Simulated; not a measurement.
# Ti₂O₃ seen along its three axes

Tistarite (Ti₂O₃) in the trigonal space group R3̄c, a = 5.101 Å and c = 14.006 Å. Cell and atoms were relaxed with PBE.

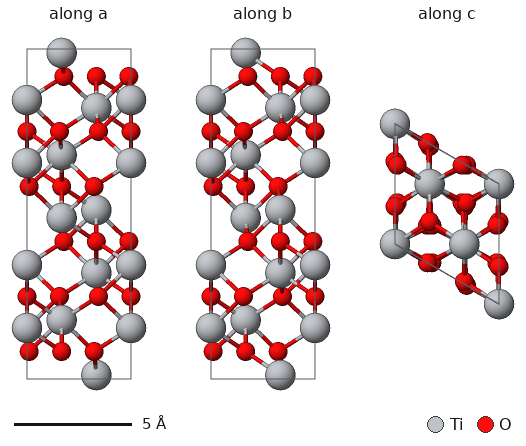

Down c the outline of the cell is a rhombus with angles of 60° and 120°, 5.10 Å on a side. The other two views show the cell's height c = 14.01 Å.

Atoms that lie behind one another merge in such a view: the 46 balls drawn show at 36 places down a, 36 places down b and 28 places down c.

Cost of the run (cell relaxation, PBE, Ti2O3, 10 atoms, k-mesh 9×9×9, cutoff 420 eV): 67 s of wall time on 4 threads of Arm Neoverse V1, shared host.
